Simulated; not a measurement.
**NbVTe2N2 (model structure) sheet: optical absorption**

Wanted: the polarisability per area and the absorbance of a NbVTe2N2 (model structure) sheet. The cell was made here by substitution or stacking, whether or not such a phase is known.

Program: an electronic-structure code. Level of theory: DFT, PBE+U, plane-wave PAW, default files, scalar-relativistic, independent-particle optical response without local fields. Results are calculated unless marked as measured.

**1. Set-up**

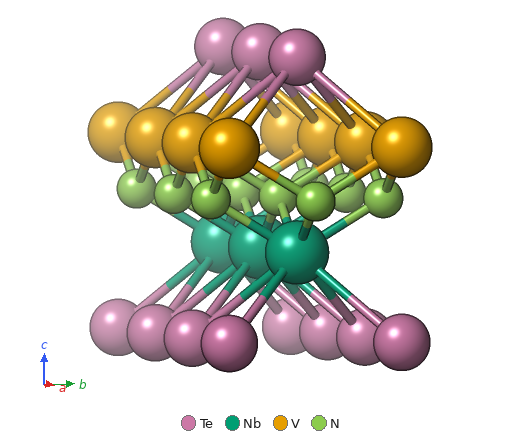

Start, viewed from the side, with the c axis up; tellurium pink, niobium teal, vanadium orange, nitrogen green. 3×1×1 cells are drawn. Some periodic images of atoms are drawn too.

The cell holds 6 atoms: 2 Te, 1 Nb, 1 V and 2 N. Its edges and angles: a = 3.537 Å, b = 3.537 Å, c = 35.155 Å, α = 90.0°, β = 90.0°, γ = 90.0°. The Nb of the upper face replaced by V in a single layer of NbTeN. Vacuum lies along c. The height across the vacuum is the one that the program set for its solve, not the one typed.

Coordinates:

```cif
data_structure
_symmetry_space_group_name_H-M 'P 1'
_symmetry_Int_Tables_number 1
_cell_length_a 3.5367
_cell_length_b 3.5367
_cell_length_c 35.1550
_cell_angle_alpha 90.000
_cell_angle_beta 90.000
_cell_angle_gamma 90.000
_cell_volume 439.73
loop_
_atom_site_label
_atom_site_type_symbol
_atom_site_fract_x
_atom_site_fract_y
_atom_site_fract_z
_atom_site_occupancy
Te1 Te 0.00000 0.00000 0.22865 1
Te2 Te 0.50000 0.50000 0.39015 1
Nb3 Nb 0.50000 0.50000 0.27875 1
V4 V 0.00000 0.00000 0.34004 1
N5 N 0.50000 0.00000 0.30940 1
N6 N 0.00000 0.50000 0.30940 1
```

**2. Relaxation**

The structure was built or cut out here, so it is relaxed before any spectrum is computed.

This step: DFT, PBE+U, plane-wave PAW, default files, scalar-relativistic, relaxation.

input.yaml reads:

```yaml
crystal:
  lattice:
    - [3.53670691, 0.0, 0.0]
    - [0.0, 3.53670691, 0.0]
    - [0.0, 0.0, 21.753876]
  atoms:
    - { symbol: Te, position: [0.0, 0.0, 0.36950561] }
    - { symbol: Te, position: [0.5, 0.5, 0.63049439] }
    - { symbol: Nb, position: [0.5, 0.5, 0.45047567] }
    - { symbol: V, position: [0.0, 0.0, 0.54952433], spin: 2.0 }
    - { symbol: "N", position: [0.5, 0.0, 0.5] }
    - { symbol: "N", position: [0.0, 0.5, 0.5] }
  periodic: [true, true, false]
magnetization:
  spin_polarized: true
kpoints:
  mp_grid: { grid: [8, 8, 1] }
scf:
  occupations: { method: fermi_dirac, width: 0.05 }
hamiltonian:
  xc: pbe
  pseudopotentials: { kind: paw }
  hubbard: [{ species: V, l: d, u_eff: 3.25 }]
output:
  forces: true
  stress: true
relax:
  f_tol: 0.02
  max_steps: 50
  cell: {}
```

The run is started by

```sh
$ dft run input.yaml --threads 4 --pin off --max-ram 8192MiB --backend cpu --events-out ev --progress --plain --runs-dir out
```

Numbers of over 12 decimals in the logs are rounded to 6 here.

The log of the run:

```text
Warning: crystal.periodic: the lattice vector that does not repeat stood 0.000° off the slab's normal, 21.754 Å along it as the deck builds it. The run solves the slab on a vector along the normal, 35.155 Å long, with every atom where it was (on the deck's vector they left 16.08 Å outside them, and the widest stretch free of ions among them is 1.76 Å). A fractional position that the run reports is one of the run's ce [...]
crystal.periodic: the lattice vector that does not repeat stood 0.000° off the slab's normal, 21.754 Å along it as the deck builds it. The run solves the slab on a vector along the normal, 35.155 Å long, with every atom where it was (on the deck's vector they left 16.08 Å outside them, and the widest stretch free of ions among them is 1.76 Å). A fractional position that the run reports is one of the run's cell, which [...]
Te: projections on atomic orbitals take those of the free atom [Kr] 4d10 5s2 5p4, of charge +0.00 (hamiltonian.pseudopotentials.projection_atoms); the dataset's partial waves leave at most 7.8e-6 of an orbital's norm unspanned inside its sphere
Nb: projections on atomic orbitals take those of the free atom [Ar 3d10] 4s2 4p6 4d4 5s1, of charge +0.00 (hamiltonian.pseudopotentials.projection_atoms); the dataset's partial waves leave at most 4.9e-6 of an orbital's norm unspanned inside its sphere
V: projections on atomic orbitals take those of the free atom [Ne] 3s2 3p6 3d3 4s2, of charge +0.00 (hamiltonian.pseudopotentials.projection_atoms); the dataset's partial waves leave at most 5.8e-7 of an orbital's norm unspanned inside its sphere
N: projections on atomic orbitals take those of the free atom [He] 2s2 2p3, of charge +0.00 (hamiltonian.pseudopotentials.projection_atoms); the dataset's partial waves leave at most 9.3e-9 of an orbital's norm unspanned inside its sphere
Engine: dft, aarch64-unknown-linux-gnu
Pseudopotentials: kind: paw
Pseudopotential: Te, paw, valence charge 16, recommended cutoff 420 eV (normal), Te.paw
Pseudopotential: Nb, paw, valence charge 13, recommended cutoff 420 eV (normal), Nb.paw
Pseudopotential: V, paw, valence charge 13, recommended cutoff 420 eV (normal), V.paw
Pseudopotential: N, paw, valence charge 5, recommended cutoff 420 eV (normal), N.paw
Functional definition: PBE
  parameter kappa = 0.804
  parameter beta = 0.066725
  exchange = pbe_x(kappa = kappa, mu = beta*pi^2/3)
  correlation = pbe_c(beta = beta)
Crystal: 6 atoms, lattice volume = 439.730 Å³
Basis set: ecut = 420 eV, 8585 PW (Γ), exchange–correlation on 48×48×480 points (8 copies of the dense FFT grid, shifted against one another)
Bands: 42, of which v1, the nominal top of the filled ones, is band 34 counted from 1 (33 counted from 0)
Symmetry: 8 space group operations
Space group: P4mm (ITA 99), of the structure as read, at distance tolerance 7.6e-5 Å
Magnetic group: BNS 99.163 (UNI 823), of the structure as read, at distance tolerance 7.6e-5 Å
k-points: 15 of 64
Non-local potential: Te, projectors of the file, l = 0: 2, l = 1: 2, l = 2: 2, l = 3: 2
Non-local potential: Nb, projectors of the file, l = 0: 3, l = 1: 2, l = 2: 2, l = 3: 1
Non-local potential: V, projectors of the file, l = 0: 3, l = 1: 2, l = 2: 3, l = 3: 1
Non-local potential: N, projectors of the file, l = 0: 2, l = 1: 2, l = 2: 1
PAW form: soft (Blöchl's): semilocal exchange-correlation on the pseudo side does not see the compensation charge
PAW one-centre angular grid: Te, 590 points (default); XC on 64 Gauss nodes
PAW one-centre angular grid: Nb, 590 points (default); XC on 64 Gauss nodes
PAW one-centre angular grid: V, 590 points (default); XC on 64 Gauss nodes
PAW one-centre angular grid: N, 110 points (default); XC on 64 Gauss nodes
Initial density: superposition of atomic densities (neutral atoms: chi_scale 0, normalization atom)
Starting moments: Σ|m| = 2 μB on 1 of 6 sites
Initial wavefunctions: pseudopotential atomic-orbital guess
Functional: x = pbe(κ = 0.804, μ = 0.219515), c = pbe(β = 0.066725)
SCF iter   1: F=—  HF=-22200.962386 eV  |F-HF|=—  |Δ(HF+E_count)|=         —  Δρ=3.98e-2 (↑3.77e-2 ↓3.98e-2)  dr2=4.62e1  dr2_m=1.05e-1  M=1.693 μB ∫|m|=2.418 μB  β_m=1.00  ethr=3.10e-3  ⟨swp⟩=13.6  Hψ=7993  notcnv=0
preconditioner: auto → none  [metal: Δε(μ)=0.054 eV  Ē_g=9.064 eV  σ=0.050 eV  W_gap=0.27  n_scr=66 (ndim 8)  ℏωp=10.0 eV  f_vac=0.723  D(μ)=2.18/eV (n_scr^D=10)  sad-step TF]
SCF iter   2: F=—  HF=-22193.488301 eV  |F-HF|=—  |Δ(HF+E_count)|=    7.47e0  Δρ=1.60e-2 (↑1.60e-2 ↓1.48e-2)  dr2=1.39e1  dr2_m=1.05e-1  M=1.775 μB ∫|m|=2.955 μB  β_m=1.00  ethr=3.10e-3  ⟨swp⟩=4.1  Hψ=3107  notcnv=0  defer=33
SCF iter   3: F=—  HF=-22197.859713 eV  |F-HF|=—  |Δ(HF+E_count)|=    4.37e0  Δρ=5.68e-2 (↑5.68e-2 ↓1.99e-2)  dr2=8.54e1  dr2_m=2.44e0  M=0.421 μB ∫|m|=0.913 μB  β_m=0.30  ethr=3.10e-3  ⟨swp⟩=6.4  Hψ=3636  notcnv=0  defer=46
SCF iter   4: F=—  HF=-22193.044439 eV  |F-HF|=—  |Δ(HF+E_count)|=    4.82e0  Δρ=1.27e-2 (↑1.27e-2 ↓9.46e-3)  dr2=4.03e1  dr2_m=5.47e-2  M=1.427 μB ∫|m|=2.617 μB  β_m=1.00  ethr=3.10e-3  ⟨swp⟩=4.9  Hψ=3465  notcnv=0  defer=41
SCF iter   5: F=—  HF=-22192.022385 eV  |F-HF|=—  |Δ(HF+E_count)|=    1.02e0  Δρ=7.04e-3 (↑7.04e-3 ↓6.44e-3)  dr2=5.10e0  dr2_m=7.10e-3  M=1.616 μB ∫|m|=2.627 μB  β_m=1.00  ethr=3.10e-3  ⟨swp⟩=4.4  Hψ=2637  notcnv=0  defer=39
SCF iter   6: F=—  HF=-22191.906086 eV  |F-HF|=—  |Δ(HF+E_count)|=   1.16e-1  Δρ=4.58e-3 (↑4.58e-3 ↓2.82e-3)  dr2=5.02e-1  dr2_m=1.10e-2  M=1.531 μB ∫|m|=2.570 μB  β_m=0.30  ethr=3.10e-3  ⟨swp⟩=3.2  Hψ=2065  notcnv=0  defer=41
SCF iter   7: F=—  HF=-22191.900331 eV  |F-HF|=—  |Δ(HF+E_count)|=   5.75e-3  Δρ=1.79e-3 (↑1.79e-3 ↓1.33e-3)  dr2=8.31e-2  dr2_m=1.50e-3  M=1.539 μB ∫|m|=2.616 μB  β_m=1.00  ethr=7.38e-4  ⟨swp⟩=3.7  Hψ=2264  notcnv=0  defer=45
SCF iter   8: F=—  HF=-22191.926642 eV  |F-HF|=—  |Δ(HF+E_count)|=   2.63e-2  Δρ=9.55e-4 (↑9.55e-4 ↓7.48e-4)  dr2=5.45e-2  dr2_m=9.18e-4  M=1.471 μB ∫|m|=2.597 μB  β_m=0.30  ethr=1.22e-4  ⟨swp⟩=3.2  Hψ=2249  notcnv=0  defer=47
SCF iter   9: F=—  HF=-22191.941492 eV  |F-HF|=—  |Δ(HF+E_count)|=   1.49e-2  Δρ=6.90e-4 (↑6.90e-4 ↓3.65e-4)  dr2=5.01e-3  dr2_m=4.03e-4  M=1.492 μB ∫|m|=2.599 μB  β_m=1.00  ethr=8.02e-5  ⟨swp⟩=2.4  Hψ=1645  notcnv=0  defer=47
SCF iter  10: F=—  HF=-22191.951832 eV  |F-HF|=—  |Δ(HF+E_count)|=   1.03e-2  Δρ=4.04e-4 (↑4.04e-4 ↓3.32e-4)  dr2=2.13e-3  dr2_m=8.79e-5  M=1.482 μB ∫|m|=2.591 μB  β_m=0.30  ethr=7.37e-6  ⟨swp⟩=3.0  Hψ=2243  notcnv=0  defer=48
[...]
SCF iter   1: F=—  HF=-22201.198668 eV  |F-HF|=—  |Δ(HF+E_count)|=         —  Δρ=3.99e-2 (↑3.85e-2 ↓3.99e-2)  dr2=4.88e1  dr2_m=1.98e-1  M=2.284 μB ∫|m|=2.811 μB  β_m=1.00  ethr=3.10e-3  ⟨swp⟩=14.1  Hψ=7897  notcnv=0
preconditioner: auto → none  [metal: Δε(μ)=0.008 eV  Ē_g=8.424 eV  σ=0.050 eV  W_gap=0.04  n_scr=66 (ndim 8)  ℏωp=9.8 eV  f_vac=0.712  D(μ)=6.06/eV (n_scr^D=16)  sad-step TF]
[...]
Mixer restart at iter 11: flushing history
spin-set hold released at iteration 11 (site moments contracting): the magnetisation degrees of freedom join the quasi-Newton model from the next iteration; the mixer history was flushed
SCF iter  12: F=—  HF=-22192.298461 eV  |F-HF|=—  |Δ(HF+E_count)|=   1.43e-2  Δρ=1.65e-3 (↑1.65e-3 ↓9.28e-4)  dr2=3.65e-1  dr2_m=1.76e-3  M=1.783 μB ∫|m|=2.643 μB  β_m=0.10  ethr=2.31e-6  ⟨swp⟩=3.6  Hψ=3005  notcnv=0  defer=44  recentre
[...]
SCF iter  15: F=—  HF=-22192.288943 eV  |F-HF|=—  |Δ(HF+E_count)|=   1.73e-3  Δρ=3.96e-4 (↑3.96e-4 ↓3.22e-4)  dr2=9.49e-5  dr2_m=4.82e-4  M=1.707 μB ∫|m|=2.601 μB  β_m=0.02  ethr=1.16e-6  ⟨swp⟩=2.6  Hψ=1775  notcnv=0  defer=46
SCF iter  16: F=—  HF=-22192.294071 eV  |F-HF|=—  |Δ(HF+E_count)|=   5.13e-3  Δρ=4.51e-4 (↑4.51e-4 ↓2.49e-4)  dr2=8.17e-4  dr2_m=4.69e-4  M=1.720 μB ∫|m|=2.585 μB  β_m=0.05  ethr=1.40e-7  ⟨swp⟩=3.1  Hψ=2751  notcnv=0  defer=46
SCF iter  17: F=—  HF=-22192.300040 eV  |F-HF|=—  |Δ(HF+E_count)|=   5.97e-3  Δρ=5.49e-4 (↑5.49e-4 ↓1.82e-4)  dr2=8.39e-4  dr2_m=4.63e-4  M=1.738 μB ∫|m|=2.550 μB  β_m=0.14  ethr=1.40e-7  ⟨swp⟩=3.6  Hψ=2821  notcnv=0  defer=46
SCF iter  18: F=—  HF=-22192.301193 eV  |F-HF|=—  |Δ(HF+E_count)|=   1.15e-3  Δρ=3.96e-4 (↑3.96e-4 ↓2.09e-4)  dr2=7.37e-4  dr2_m=2.59e-4  M=1.749 μB ∫|m|=2.528 μB  β_m=0.49  ethr=1.40e-7  ⟨swp⟩=3.4  Hψ=2831  notcnv=0  defer=46
SCF iter  19: F=—  HF=-22192.301542 eV  |F-HF|=—  |Δ(HF+E_count)|=   3.49e-4  Δρ=1.60e-4 (↑1.60e-4 ↓9.76e-5)  dr2=2.17e-4  dr2_m=5.31e-5  M=1.756 μB ∫|m|=2.513 μB  β_m=0.46  ethr=1.40e-7  ⟨swp⟩=3.0  Hψ=2771  notcnv=0  defer=46
SCF iter  20: F=—  HF=-22192.301589 eV  |F-HF|=—  |Δ(HF+E_count)|=   4.62e-5  Δρ=9.02e-5 (↑9.02e-5 ↓4.67e-5)  dr2=7.09e-5  dr2_m=1.43e-5  M=1.758 μB ∫|m|=2.506 μB  β_m=0.44  ethr=1.40e-7  ⟨swp⟩=3.0  Hψ=2549  notcnv=0  defer=46
SCF iter  21: F=—  HF=-22192.301596 eV  |F-HF|=—  |Δ(HF+E_count)|=   7.87e-6  Δρ=5.31e-5 (↑3.03e-5 ↓5.31e-5)  dr2=1.25e-5  dr2_m=5.55e-6  M=1.760 μB ∫|m|=2.502 μB  β_m=0.47  ethr=1.04e-7  ⟨swp⟩=2.9  Hψ=2018  notcnv=0  defer=46
SCF iter  22: F=—  HF=-22192.301606 eV  |F-HF|=—  |Δ(HF+E_count)|=   9.25e-6  Δρ=4.84e-5 (↑4.84e-5 ↓2.41e-5)  dr2=2.48e-4  dr2_m=2.92e-6  M=1.760 μB ∫|m|=2.500 μB  β_m=0.35  ethr=1.83e-8  ⟨swp⟩=3.1  Hψ=2246  notcnv=0  defer=46  recentre
SCF iter  23: F=—  HF=-22192.301601 eV  |F-HF|=—  |Δ(HF+E_count)|=   4.59e-6  Δρ=2.72e-5 (↑2.01e-5 ↓2.72e-5)  dr2=1.42e-5  dr2_m=1.59e-6  M=1.762 μB ∫|m|=2.500 μB  β_m=0.36  ethr=1.83e-8  ⟨swp⟩=2.9  Hψ=1973  notcnv=0  defer=46
SCF iter  24: F=—  HF=-22192.301603 eV  |F-HF|=—  |Δ(HF+E_count)|=   1.86e-6  Δρ=9.63e-6 (↑9.63e-6 ↓9.27e-6)  dr2=5.96e-6  dr2_m=2.76e-7  M=1.763 μB ∫|m|=2.498 μB  β_m=0.33  ethr=1.83e-8  ⟨swp⟩=2.6  Hψ=1799  notcnv=0  defer=46
SCF iter  25: F=—  HF=-22192.301603 eV  |F-HF|=—  |Δ(HF+E_count)|=   1.82e-7  Δρ=1.24e-5 (↑1.24e-5 ↓6.30e-6)  dr2=3.12e-6  dr2_m=2.34e-7  M=1.763 μB ∫|m|=2.498 μB  β_m=0.27  ethr=8.77e-9  ⟨swp⟩=2.9  Hψ=1776  notcnv=0  defer=46
SCF iter  26: F=—  HF=-22192.301603 eV  |F-HF|=—  |Δ(HF+E_count)|=   8.18e-8  Δρ=5.26e-6 (↑4.96e-6 ↓5.26e-6)  dr2=3.51e-7  dr2_m=8.61e-8  M=1.763 μB ∫|m|=2.498 μB  β_m=0.50  ethr=4.59e-9  ⟨swp⟩=2.2  Hψ=1662  notcnv=0  defer=46
SCF iter  27: F=—  HF=-22192.301603 eV  |F-HF|=—  |Δ(HF+E_count)|=   1.69e-7  Δρ=4.22e-6 (↑4.22e-6 ↓3.16e-6)  dr2=8.28e-7  dr2_m=3.11e-8  M=1.764 μB ∫|m|=2.498 μB  β_m=0.46  ethr=5.16e-10  ⟨swp⟩=3.0  Hψ=1971  notcnv=0  defer=46
iter 28 did not close the SCF: its close was put off for a magnetic moment that had not settled (scf_convergence_deferred on its scf_iter line)
SCF iter  28: F=-22192.301603 eV  HF=-22192.301603 eV  |F-HF|=6.32e-9  |Δ(HF+E_count)|=   1.01e-8  Δρ=1.60e-6 (↑1.60e-6 ↓1.54e-6)  dr2=8.71e-9  dr2_m=8.41e-9  M=1.764 μB ∫|m|=2.498 μB  β_m=0.51  ethr=1.47e-10  ⟨swp⟩=2.0  Hψ=3689  notcnv=0
SCF iter  29: F=-22192.301603 eV  HF=-22192.301603 eV  |F-HF|=9.17e-9  |Δ(HF+E_count)|=   2.01e-8  Δρ=8.27e-7 (↑6.93e-7 ↓8.27e-7)  dr2=1.31e-8  dr2_m=1.53e-9  M=1.764 μB ∫|m|=2.498 μB  ethr=1.28e-11  ⟨swp⟩=1.9  Hψ=4243  notcnv=0
SCF 1 converged in 29 iterations: F = -22192.301603 eV  dr2 = 1.31e-8
a single-point calculation of the run's input, under the relaxation's own `scf.mixing.negative_modes` where the relaxation goes by `scf.lower_state_search: light` itself or types `scf.max_iter`, was made at the relaxed geometry, from the atoms, in 29 SCF iterations in all. It converged +0.0 meV from the relaxation's final energy, with moments (0.02, -0.15, 0.07, 1.50, -0.08, -0.08 Bohr magnetons, atom by atom), which does not count as lower, and the relaxation's result stands. No further magnetic order was relaxed to its end, and one can end lower (see `relax.adjacent_minimum`).
SCF converged after 10 iterations
Magnetization: 1.7640 μB (34.8820 up, 33.1180 down)
Absolute magnetization: 2.4989 μB (∫|ρ↑−ρ↓|, with the PAW one-centre terms)
Spin contamination: 0.2234 ħ² per cell (⟨S²⟩ above its minimum at these occupations)
Per-site moments (μB) at R_I (Å): [(0.015805, 1.325167), (-0.145804, 1.339000), (0.068486, 0.828313), (1.501187, 0.840251), (-0.077752, 0.828313), (-0.077752, 0.828313)]
Free energy (F): -22192.301603 eV
Harris-Foulkes:  -22192.301603 eV  (|F-HF|=6.18e-11)
Internal energy: -22192.273589 eV  (E = F + TS)
E sigma→0 (E₀):  -22192.287596 eV
Entropy (-TS):   -0.028014 eV (-4.669 meV/atom)
Fermi energy:    -5.184764 eV
--- Per-component energies (eV) ---
  E_band       = -1913.261740
  E_kinetic    = 1350.309694
  E_local      = -214298.187416  (includes V_loc(G=0)·N_el)
  E_nonlocal   = -455.255467
  E_hartree    = 106665.262779
  E_xc         = -672.874170
  E_vxc        = -736.641050  (∫ρ·V_xc dr)
  E_hubbard    = 2.298649  (on-site DFT+U / exact-exchange correction)
  E_vhub       = -1.127755  (the Hubbard potential's part of the band-sum identity)
  E_paw        = -13765.062710  (= ΣΔE_a)
  E_vpaw       = -1102.886229  (= ΣTr[D̂ρ^β])
  E_aug_tail   = 0.000121  (compensation charges beyond the density's cutoff)
  E_ewald      = 98981.234931
  E_smearing   = -0.028014  (= −TS)
  E_closure    = -0.000000  (closes the sum)
  Σ components = -22192.301603   (vs F -22192.301603, Δ=0.00e0)
--- Forces (eV/Å), atoms counted from 1 ---
  atom   1  Te    -0.00000000    -0.00000000    -0.00214298
  atom   2  Te     0.00000000     0.00000000     0.00483552
  atom   3  Nb     0.00000000    -0.00000000     0.00351947
  atom   4  V     -0.00000000    -0.00000000    -0.00519645
  atom   5  N      0.00000000     0.00000000    -0.00050677
  atom   6  N     -0.00000000     0.00000000    -0.00050677
  max |Σ_I F_I| component: 2.02e-6 eV/Å
--- 2D stress c σ (N/m, compression-positive) ---
        0.000238      -0.000000      -0.000000
       -0.000000       0.000238       0.000000
       -0.000000       0.000000       0.000000
  P = ½ c Tr σ = 0.0002 N/m
--- Relaxed structure (5 steps of the walk, 5 accepted, 1 SCFs on fresh bases) ---
  F+E_penalty+E_count = -22192.30160328 eV   max|allowed force component| = 5.197e-3 eV/Å   (the final SCF, on the basis selected at the relaxed cell)
  cell:  # Å, volume = 437.0747 Å³
    - [3.526014, 0.0, 0]
    - [0.0, 3.526014, 0.0]
    - [0, 0.0, 35.155035]
  atoms:
    - { symbol: Te, position: [0, 0.0, 0.223620] }
    - { symbol: Te, position: [0.5, 0.5, 0.396739] }
    - { symbol: Nb, position: [0.5, 0.5, 0.281246] }
    - { symbol: V, position: [0, 0.0, 0.337612] }
    - { symbol: N, position: [0.5, 0.0, 0.308589] }
    - { symbol: N, position: [0, 0.5, 0.308589] }
```

Wall time 2.5 min (4 threads of Arm Neoverse V2, shared host); peak memory 1.3 GiB; 9.8 min of CPU time.

With the open boundary the program solves in a cell lengthened to 35.2 Å along the normal; volumes below are of that cell.

Relaxation path:

```
step  energy less that of the first step (eV)  largest force component (eV/Å)  volume (Å³)
   1                                   0.0000                          2.2916       439.73
   2                                  -0.2986                          0.6431       438.07
   3                                  -0.3273                          0.3342       436.37
   4                                  -0.3321                          0.0241       436.90
   5                                  -0.3321                          0.0054       437.07
  6*                                  -0.3313                          0.0052       437.07
  6*                                  -0.3313                          0.0052       437.07
```

Relaxation steps marked * repeat the geometry before them on a plane-wave basis chosen anew for their cell, so energy and pressure can jump there.

The run keeps the 8 symmetry operations that it works with, so distortions that break them were not tested.

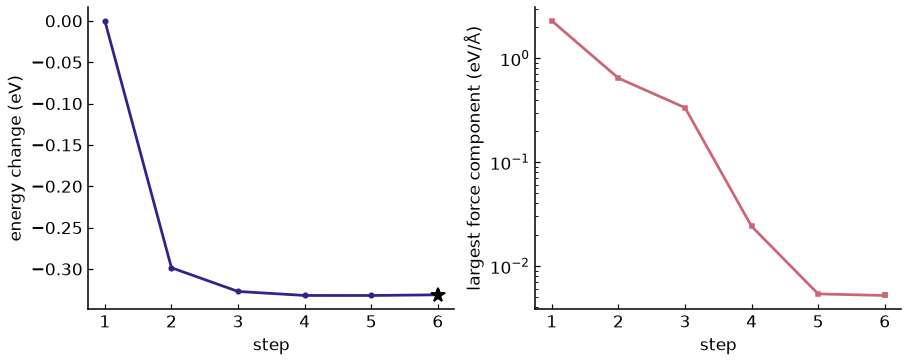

Energy and largest force along the relaxation. Stars mark steps on a basis chosen anew.

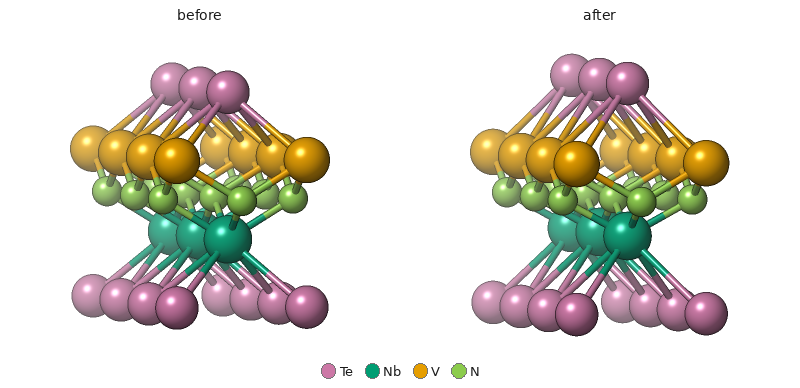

Before and after, at one scale.

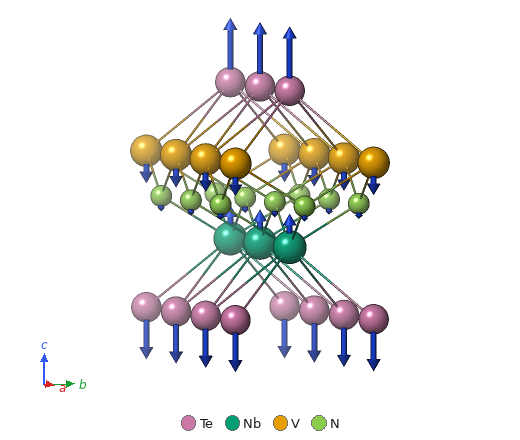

Displacements in the relaxation, exaggerated, measured against the changing cell; the longest in the cell stands for 0.23 Å. 3×1×1 cells are drawn. Some periodic images of atoms are drawn too.

| cell as run | before | after | change |
| --- | --- | --- | --- |
| a (Å) | 3.537 | 3.526 | -0.3 % |
| b (Å) | 3.537 | 3.526 | -0.3 % |

The atoms that moved most (Å, along periodic axes as changes of fractional coordinates times the final cell, across vacuum about the mean position):

```
atom     dx     dy      dz  length
 Te2  0.000  0.000   0.232   0.232
 Te1  0.000  0.000  -0.177   0.177
 Nb3  0.000  0.000   0.088   0.088
  V4  0.000  0.000  -0.086   0.086
  N5  0.000  0.000  -0.028   0.028
  N6  0.000  0.000  -0.028   0.028
```

The relaxed structure:

```xyz
6
Lattice="3.5260 0.0000 0.0000 0.0000 3.5260 0.0000 0.0000 0.0000 35.1550" Properties=species:S:1:pos:R:3
Te    0.0000    0.0000    7.8614
Te    1.7630    1.7630   13.9474
Nb    1.7630    1.7630    9.8872
V     0.0000    0.0000   11.8688
N     1.7630    0.0000   10.8485
N     0.0000    1.7630   10.8485
```

The relaxation ends with a largest force component of 0.0052 eV/Å.

[end of part 1 of 2]

[Logs are printed without paths, hosts, clocks, repeated set-up lines and the standing remarks that a program may print on its own settings, such as how far it seeks lower states.]

[Hosts, paths, dates, database ids (printed as entryN), source tags and the programs' standing remarks are cut or masked in the printed files.]
